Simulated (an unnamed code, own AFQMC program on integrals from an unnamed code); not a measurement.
# CH₂Si (singlet): AFQMC on the coupled-cluster ladder at distance Si1–C2 = 2.030 Å, cc-pVDZ, part 2 of 2

unnamed code, Gaussian basis, and an in-house AFQMC program on its integrals; all values are calculated; cc-pVDZ, frozen cores.

### 13 Phaseless AFQMC, CISD trial on RHF (settings varied)

It reads the integrals that the CCSD(T) run on this determinant wrote.

Started as:

```
afqmc ham --method phaseless --trial cisd --walkers 40 --populations 1 --least-time 40 --time-step 0.01 --steps-per-block 25 --equilibration-blocks 24 --max-blocks 160 --target-error 0.00076 --factor-cut 0.0001 --seed 9946 --taylor-order 4
```

Output:

```text
orbitals 36  electrons 5 5  factors 227 of 404
reference energy -327.83252143 Eh
CCSD correlation -0.25871714 Eh in 11 cycles, weight of the determinant in the CISD state 0.8280
energy of the start -328.091239 Eh
 block  time / (1/Eh)  mean weight  energy / Eh
     1     0.250  0.9990  -328.087907
     2     0.500  0.9969  -328.089894
     3     0.750  1.0018  -328.093053
     4     1.000  1.0034  -328.090853
     5     1.250  1.0029  -328.095905
     6     1.500  1.0048  -328.108988
     7     1.750  0.9965  -328.109415
     8     2.000  0.9970  -328.105402
     9     2.250  1.0038  -328.100113
    10     2.500  1.0063  -328.095320
    13     3.250  0.9973  -328.100706
    17     4.250  0.9980  -328.093882
    21     5.250  1.0074  -328.097749
    25     6.250  1.0000  -328.096488
    29     7.250  1.0020  -328.094419
    33     8.250  1.0007  -328.097725
    37     9.250  0.9998  -328.092958
    41    10.250  1.0022  -328.107876
    45    11.250  0.9971  -328.097441
    49    12.250  0.9951  -328.097700
    53    13.250  1.0024  -328.102352
    57    14.250  0.9962  -328.097743
    61    15.250  1.0032  -328.096337
    65    16.250  0.9916  -328.092009
    69    17.250  0.9986  -328.103165
    73    18.250  1.0010  -328.098592
    77    19.250  0.9990  -328.098972
    81    20.250  0.9986  -328.107771
    85    21.250  1.0006  -328.108565
    89    22.250  0.9925  -328.092901
    93    23.250  0.9996  -328.102451
    97    24.250  0.9962  -328.116387
   101    25.250  1.0012  -328.098788
   105    26.250  1.0044  -328.112132
   109    27.250  0.9986  -328.109723
   113    28.250  0.9995  -328.093063
   117    29.250  1.0019  -328.097591
   121    30.250  0.9959  -328.120203
   125    31.250  1.0069  -328.110950
   129    32.250  0.9987  -328.103397
   133    33.250  0.9930  -328.100939
   137    34.250  1.0007  -328.116046
   141    35.250  1.0040  -328.125189
   145    36.250  1.0032  -328.090130
   149    37.250  1.0015  -328.104225
   153    38.250  0.9962  -328.131357
   157    39.250  0.9942  -328.098116
   161    40.250  1.0011  -328.107309
   165    41.250  0.9974  -328.089598
   169    42.250  1.0021  -328.091681
   173    43.250  1.0027  -328.106901
   177    44.250  0.9969  -328.092996
   181    45.250  1.0012  -328.110597
blocks merged  error / Eh  count
     1  0.000663  160
     2  0.000850  80
     4  0.000937  40
     8  0.000934  20
    16  0.000995  10
energy -328.101999 +/- 0.000937 Eh
```

Energy -8928.1102 ± 0.0255 eV. Caveats: constraint bias not in the error.

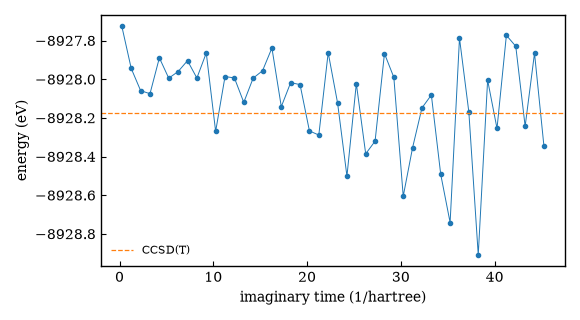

Block energies along the walk.

### 14 UHF

The input, in.yaml:

```yaml
crystal:
  periodic: [false, false, false]
  atoms:
    - {symbol: Si, position_ang: [0.000000, 0.000000, 0.704944]}
    - {symbol: C, position_ang: [0.000000, 0.000000, -1.325056]}
    - {symbol: H, position_ang: [0.000000, -0.909276, -1.926624]}
    - {symbol: H, position_ang: [0.000000, 0.909276, -1.926624]}
basis:
  gaussian: {orbitals: cc-pVDZ}
magnetization: {spin_polarized: true, initial_magnetization: 0}
hamiltonian: {xc: hf}
output: {orbitals: {seedname: orbitals}}
```

Started as:

```
dft run in.yaml --threads 1 --pin off --events-out ev --progress --plain --max-ram 1382MiB
```

Output, shortened:

```text
Functional definition: HF
  name "HF"
  cite "Fock, Z. Phys. 61, 126 (1930) doi:10.1007/BF01340294"
  parent pbe
[...]
404 factors; integrals over basis functions are off by at most 1.2e-3 eV
[...]
mean field -8921.51586978 eV, -327.8596609938 hartree, gradient 5.0e-6 eV, S^2 0.766773; 6 other end points of the search recorded, 0 dependent functions left out
reference -8921.51586978 eV, -327.8596609938 hartree; 11, 11 occupied and 31, 31 virtual orbitals, 404 factors
Total energy: -8921.51586978 eV, -327.8596609938 hartree
```

Run time: 0.75 s. Hardware: 1 thread of AMD EPYC 7R13 (Zen 3), shared host.

From the report: ⟨S²⟩ of the determinant 0.767 (pure singlet: 0.00). The determinant is far from a pure spin state, so its energy mixes those of several spin states (harmless only where they are near-degenerate, as at dissociation).

### 15 CCSD(T) on UHF

in.yaml, as its differences from that of step 14:

```diff
@@ -10,3 +10,2 @@
 magnetization: {spin_polarized: true, initial_magnetization: 0}
-hamiltonian: {xc: hf}
-output: {orbitals: {seedname: orbitals}}
+correlation: {method: ccsd_t, electrons: outside_noble_gas, hamiltonian_folder: ham}
```

Launched as before.

Output, shortened:

```text
Functional definition: HF
  name "HF"
  cite "Fock, Z. Phys. 61, 126 (1930) doi:10.1007/BF01340294"
  parent pbe
[...]
404 factors; integrals over basis functions are off by at most 1.2e-3 eV
[...]
mean field -8921.51586978 eV, -327.8596609938 hartree, gradient 2.4e-6 eV, S^2 0.766773; 18 other end points of the search recorded, 0 dependent functions left out
determinant -8921.51586978 eV, -327.8596609938 hartree, with singles and doubles -8927.73927254 eV, -328.0883668269 hartree
determinant -8921.25954385 eV, -327.8502411896 hartree, with singles and doubles -8927.03510463 eV, -328.0624891333 hartree
determinant -8919.36454176 eV, -327.7806011472 hartree, with singles and doubles -8925.10317142 eV, -327.9914918976 hartree
determinant -8918.69686397 eV, -327.7560644409 hartree, with singles and doubles -8924.97581522 eV, -327.9868116436 hartree
determinant -8918.47159692 eV, -327.7477860296 hartree, with singles and doubles -8925.07747632 eV, -327.9905476199 hartree
determinant -8920.77736474 eV, -327.8325214341 hartree, with singles and doubles -8927.81760244 eV, -328.0912453977 hartree
6 core orbitals not correlated: weight in the atoms' cores, before any rotation towards them, 1.000 or more for the frozen orbitals, at most 0.000 for the correlated occupied ones
reference -8921.51586978 eV, -327.8596609938 hartree; 5, 5 occupied and 31, 31 virtual orbitals, 404 factors
second order -4.96299500 eV of doubles, -0.00000000 eV of singles
cycle   1  -6.22313464 eV  change    2.7e-4 eV  update   6.9e-3
[...]
cycle  11  -6.25966329 eV  change   -8.7e-6 eV  update   5.1e-6
perturbative correction -0.29654512 eV, -0.0108978322 hartree
Total energy: -8928.07207820 eV, -328.1005972091 hartree
```

Run time: 4 s. Hardware: 1 thread of AMD EPYC 7R13 (Zen 3), shared host.

From the report: ⟨S²⟩ of the determinant 0.767 (pure singlet: 0.00); correlation -6.5562 eV; T1 0.083; largest double amplitude 0.23. The determinant is far from a pure spin state, so its energy mixes those of several spin states (harmless only where they are near-degenerate, as at dissociation).

This run also writes the integrals to the folder ham.

### 16 CCSDT(Q) on UHF

in.yaml, as its differences from that of step 15:

```diff
@@ -10,2 +10,2 @@
 magnetization: {spin_polarized: true, initial_magnetization: 0}
-correlation: {method: ccsd_t, electrons: outside_noble_gas, hamiltonian_folder: ham}
+correlation: {method: ccsdt_q, electrons: outside_noble_gas}
```

Same command.

Output, shortened:

```text
Functional definition: HF
  name "HF"
  cite "Fock, Z. Phys. 61, 126 (1930) doi:10.1007/BF01340294"
  parent pbe
[...]
784 factors; integrals over basis functions are off by at most 1.6e-7 eV
[...]
mean field -8921.51589398 eV, -327.8596618829 hartree, gradient 2.5e-6 eV, S^2 0.766772; 18 other end points of the search recorded, 0 dependent functions left out
determinant -8921.51589398 eV, -327.8596618829 hartree, with singles and doubles -8927.73929221 eV, -328.0883675499 hartree
determinant -8921.25956726 eV, -327.8502420498 hartree, with singles and doubles -8927.03512744 eV, -328.0624899718 hartree
determinant -8919.36456645 eV, -327.7806020546 hartree, with singles and doubles -8925.10318670 eV, -327.9914924589 hartree
determinant -8918.69689822 eV, -327.7560656997 hartree, with singles and doubles -8924.97583827 eV, -327.9868124906 hartree
determinant -8918.47162515 eV, -327.7477870671 hartree, with singles and doubles -8925.07749547 eV, -327.9905483237 hartree
determinant -8920.77738760 eV, -327.8325222742 hartree, with singles and doubles -8927.81762382 eV, -328.0912461832 hartree
6 core orbitals not correlated: weight in the atoms' cores, before any rotation towards them, 1.000 or more for the frozen orbitals, at most 0.000 for the correlated occupied ones
reference -8921.51589398 eV, -327.8596618829 hartree; 5, 5 occupied and 31, 31 virtual orbitals, 784 factors
second order -4.96301644 eV of doubles, -0.00000000 eV of singles
cycle   1  -5.61882131 eV  change   -6.6e-1 eV  update   9.9e-2
[...]
cycle  23  -6.68289585 eV  change   -1.3e-8 eV  update   9.4e-8
perturbative correction -0.04782573 eV, -0.0017575632 hartree
Total energy: -8928.24661556 eV, -328.1070113389 hartree
```

Run time: 14 s. Hardware: 1 thread of AMD EPYC 7R13 (Zen 3), shared host; peak memory 0.27 GiB.

From the report: ⟨S²⟩ of the determinant 0.767 (pure singlet: 0.00); correlation -6.7307 eV; T1 0.113; largest double amplitude 0.37. The determinant is far from a pure spin state, so its energy mixes those of several spin states (harmless only where they are near-degenerate, as at dissociation).

### 17 Phaseless AFQMC, CISD trial on UHF

It reads the integrals that the CCSD(T) run on this determinant wrote.

Started as:

```
afqmc ham --method phaseless --trial cisd --walkers 70 --populations 1 --least-time 40 --time-step 0.005 --steps-per-block 50 --equilibration-blocks 28 --max-blocks 300 --target-error 0.00038 --factor-cut 1e-05 --start spin_pure --seed 9911 --release-times 0.24,0.51,0.99,1.62,2.4 --release-step 0.03 --release-every 4 --taylor-order 6
```

Output:

```text
orbitals 36  electrons 5 5  factors 272 of 404
reference energy -327.85966099 Eh
CCSD correlation -0.23003782 Eh in 14 cycles, weight of the determinant in the CISD state 0.7205
energy of the start -328.042418 Eh
 block  time / (1/Eh)  mean weight  energy / Eh
     1     0.250  1.0029  -328.063753
     2     0.500  0.9999  -328.077349
     3     0.750  0.9993  -328.080001
     4     1.000  1.0006  -328.089772
     5     1.250  1.0011  -328.091492
     6     1.500  1.0014  -328.094260
     7     1.750  0.9999  -328.092755
     8     2.000  0.9996  -328.100111
     9     2.250  0.9991  -328.094410
    10     2.500  0.9998  -328.094142
    17     4.250  0.9991  -328.122288
    25     6.250  0.9985  -328.102020
    33     8.250  1.0004  -328.114418
    41    10.250  0.9995  -328.108072
    49    12.250  1.0013  -328.101750
    57    14.250  1.0015  -328.111430
    65    16.250  0.9976  -328.093157
    73    18.250  1.0010  -328.111753
    81    20.250  0.9991  -328.102980
    89    22.250  0.9992  -328.102541
    97    24.250  0.9993  -328.102127
   105    26.250  0.9981  -328.103962
   113    28.250  0.9993  -328.107780
   121    30.250  0.9998  -328.103981
   129    32.250  1.0004  -328.111249
   137    34.250  0.9997  -328.097540
   145    36.250  1.0005  -328.096543
   153    38.250  0.9995  -328.108723
   161    40.250  0.9994  -328.109402
   169    42.250  1.0016  -328.110761
   177    44.250  1.0020  -328.103575
   185    46.250  1.0005  -328.101111
   193    48.250  0.9997  -328.104829
   201    50.250  0.9987  -328.112568
   209    52.250  0.9989  -328.093400
   217    54.250  0.9990  -328.107581
   225    56.250  0.9999  -328.118506
   233    58.250  1.0012  -328.100103
   241    60.250  1.0020  -328.097367
   249    62.250  0.9997  -328.111522
   257    64.250  0.9988  -328.103935
   265    66.250  0.9992  -328.114653
   273    68.250  0.9986  -328.115144
   281    70.250  1.0000  -328.110564
   289    72.250  1.0009  -328.097543
   297    74.250  0.9994  -328.113956
   305    76.250  1.0020  -328.097805
   313    78.250  1.0018  -328.104289
   321    80.250  0.9994  -328.098593
blocks merged  error / Eh  count
     1  0.000429  300
     2  0.000538  150
     4  0.000670  75
     8  0.000766  37
    16  0.000647  18
    32  0.000620  9
released: time / (1/Eh)  energy / Eh  error  mean overlap
  0.24  -328.105044  0.000877  1.0099
  0.51  -328.105883  0.000962  1.0018
  0.99  -328.106712  0.000944  0.9989
  1.62  -328.107921  0.001198  0.9857
  2.40  -328.107684  0.001224  0.9721
energy -328.106023 +/- 0.000766 Eh
```

Energy -8928.2197 ± 0.0208 eV. Caveats: constraint bias not in the error; error above the target.

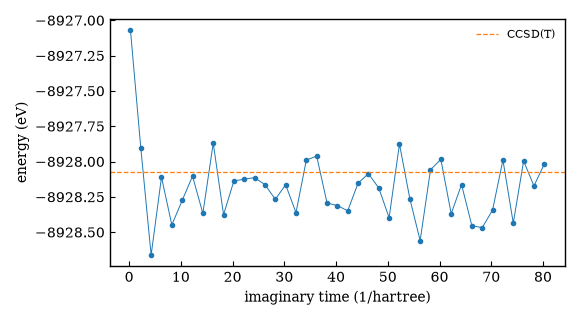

Block energies along the walk.

### 18 Phaseless AFQMC, single-determinant trial on UHF

It reads the integrals that the CCSD(T) run on this determinant wrote.

Started as:

```
afqmc ham --method phaseless --trial hf --walkers 140 --populations 1 --least-time 40 --time-step 0.005 --steps-per-block 20 --equilibration-blocks 112 --max-blocks 600 --target-error 0.00114 --factor-cut 1e-05 --start spin_pure --seed 7468 --taylor-order 6
```

Output:

```text
orbitals 36  electrons 5 5  factors 272 of 404
reference energy -327.85966099 Eh
CCSD correlation -0.23003782 Eh in 14 cycles, weight of the determinant in the CISD state 0.7205
energy of the start -327.871040 Eh
 block  time / (1/Eh)  mean weight  energy / Eh
     1     0.100  1.0009  -327.915579
     2     0.200  1.0017  -327.944410
     3     0.300  0.9989  -327.976276
     4     0.400  1.0000  -327.993165
     5     0.500  1.0015  -328.013987
     6     0.600  1.0006  -328.031019
     7     0.700  0.9999  -328.040978
     8     0.800  1.0025  -328.048011
     9     0.900  0.9999  -328.046250
    10     1.000  1.0005  -328.057408
    18     1.800  0.9985  -328.099395
    35     3.500  1.0006  -328.098202
    52     5.200  1.0020  -328.107904
    69     6.900  1.0001  -328.087518
    86     8.600  1.0001  -328.099940
   103    10.300  0.9987  -328.092452
   120    12.000  1.0007  -328.100969
   137    13.700  0.9989  -328.117589
   154    15.400  1.0016  -328.143436
   171    17.100  1.0002  -328.085575
   188    18.800  1.0009  -328.129039
   205    20.500  0.9995  -328.106278
   222    22.200  1.0005  -328.104155
   239    23.900  1.0008  -328.130078
   256    25.600  0.9995  -328.118330
   273    27.300  0.9994  -328.115139
   290    29.000  0.9990  -328.108670
   307    30.700  1.0004  -328.090901
   324    32.400  1.0014  -328.107337
   341    34.100  0.9989  -328.080852
   358    35.800  1.0004  -328.119849
   375    37.500  0.9982  -328.114029
   392    39.200  1.0005  -328.115251
   409    40.900  1.0009  -328.113263
   426    42.600  1.0009  -328.100416
   443    44.300  1.0002  -328.127343
   460    46.000  1.0001  -328.143348
   477    47.700  0.9990  -328.107074
   494    49.400  1.0006  -328.092339
   511    51.100  1.0018  -328.132496
   528    52.800  0.9972  -328.083910
   545    54.500  0.9990  -328.119951
   562    56.200  0.9998  -328.101865
   579    57.900  0.9997  -328.117860
   596    59.600  0.9987  -328.105536
   613    61.300  0.9987  -328.101041
   630    63.000  0.9992  -328.113897
   647    64.700  1.0000  -328.093232
   664    66.400  1.0012  -328.104608
   681    68.100  1.0009  -328.104607
   698    69.800  0.9998  -328.103065
blocks merged  error / Eh  count
     1  0.000609  600
     2  0.000810  300
     4  0.001031  150
     8  0.001279  75
    16  0.001421  37
    32  0.001244  18
    64  0.001131  9
energy -328.105631 +/- 0.001421 Eh
```

Energy -8928.2090 ± 0.0387 eV. Caveats: constraint bias not in the error.

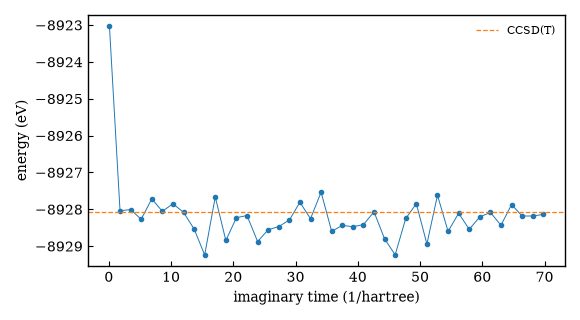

Block energies along the walk.

### 19 Free-projection AFQMC, CISD trial on UHF

It reads the integrals that the CCSD(T) run on this determinant wrote.

Started as:

```
afqmc ham --method free --trial cisd --walkers 70 --time-step 0.03 --max-blocks 80 --target-error 0.00038 --factor-cut 1e-05 --seed 8861 --times 0,0.21,0.42,0.81,1.2,1.8,2.4,3 --taylor-order 8
```

Output:

```text
orbitals 36  electrons 5 5  factors 272 of 404
reference energy -327.85966099 Eh
CCSD correlation -0.23003782 Eh in 14 cycles, weight of the determinant in the CISD state 0.7205
repeat  energy at the last time / Eh  error
    10  -328.102415  0.001129
    20  -328.101544  0.001278
    30  -328.102811  0.001121
    40  -328.104343  0.001037
    50  -328.104848  0.000973
    60  -328.104930  0.000863
    70  -328.104800  0.000757
    80  -328.104800  0.000714
time / (1/Eh)  energy / Eh  error  mean overlap
  0.00  -328.089468  0.000301  1.3861
  0.21  -328.094544  0.000360  1.3826
  0.42  -328.097677  0.000407  1.3767
  0.81  -328.100056  0.000524  1.3867
  1.20  -328.100832  0.000552  1.4075
  1.80  -328.102217  0.000672  1.4171
  2.40  -328.103919  0.000793  1.4132
  3.00  -328.104800  0.000714  1.3893
energy -328.104800 +/- 0.000714 Eh
```

Energy -8928.1864 ± 0.0194 eV. The run doesn't count as converged. Caveats: remainder of the start not in the error; start not forgotten; start is not spin pure; error above the target.

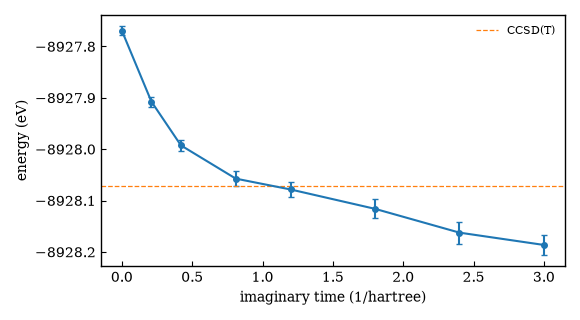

Energy against projection time, with error bars.

### 20 All levels side by side

On the RHF determinant, counted from CCSDT(Q) (a yardstick, not exact):

| level | energy (eV) | from CCSDT(Q) (kJ/mol) | statistical error (kJ/mol) |
| --- | --- | --- | --- |
| HF | -8920.7774 | +720.1 |  |
| MP2 | -8926.9816 | +121.5 |  |
| CCSD | -8927.8175 | +40.9 |  |
| CCSD(T) | -8928.1742 | +6.4 |  |
| CCSDT(Q) | -8928.2411 | 0.0 |  |
| Phaseless AFQMC, CISD trial, step 0.005, 70 walkers | -8928.2064 | +3.3 | 2.0 |
| Phaseless AFQMC, single-determinant trial, step 0.005, 140 walkers | -8928.1290 | +10.8 | 7.7 |
| Free-projection AFQMC, CISD trial, step 0.03, 70 walkers | -8928.2461 | -0.5 | 2.4 |
| Phaseless AFQMC, CISD trial, step 0.01, 40 walkers | -8928.1102 | +12.6 | 2.5 |

On the UHF determinant, counted from CCSDT(Q) (a yardstick, not exact):

| level | energy (eV) | from CCSDT(Q) (kJ/mol) | statistical error (kJ/mol) |
| --- | --- | --- | --- |
| HF | -8921.5159 | +649.4 |  |
| MP2 | -8926.4789 | +170.6 |  |
| CCSD | -8927.7755 | +45.5 |  |
| CCSD(T) | -8928.0721 | +16.8 |  |
| CCSDT(Q) | -8928.2466 | 0.0 |  |
| Phaseless AFQMC, CISD trial, step 0.005, 70 walkers | -8928.2197 | +2.6 | 2.0 |
| Phaseless AFQMC, single-determinant trial, step 0.005, 140 walkers | -8928.2090 | +3.6 | 3.7 |

The functionals' totals stand on their own zeros and serve differences with other points: PBE -8938.230 eV; r2SCAN -8942.142 eV; PBE0 -8938.905 eV; B3LYP -8944.290 eV; wB97M-V -8942.502 eV; B2PLYP -8938.923 eV.

### 21 What came out

What follows sums up all 2 parts.

| quantity | value |
| --- | --- |
| CCSD(T) on RHF from CCSDT(Q) | +6.4 kJ/mol |
| Phaseless AFQMC, CISD trial on RHF from CCSDT(Q) | +3.3 ± 2.0 kJ/mol |
| Phaseless AFQMC, single-determinant trial on RHF from CCSDT(Q) | +10.8 ± 7.7 kJ/mol |
| Free-projection AFQMC, CISD trial on RHF from CCSDT(Q) | -0.5 ± 2.4 kJ/mol |
| CCSD(T) on UHF from CCSDT(Q) | +16.8 kJ/mol |
| Phaseless AFQMC, CISD trial on UHF from CCSDT(Q) | +2.6 ± 2.0 kJ/mol |
| Phaseless AFQMC, single-determinant trial on UHF from CCSDT(Q) | +3.6 ± 3.7 kJ/mol |

In words: On RHF the phaseless walk with the CISD trial lies +3.3 kJ/mol from CCSDT(Q), within three error bars. Free projection has no constraint; at the last time it gives -0.5 ± 2.4 kJ/mol. On UHF the phaseless walk with the CISD trial lies +2.6 kJ/mol from CCSDT(Q), within three error bars. Error bars are statistical and leave out the constraint, the time step and what remains of the start.
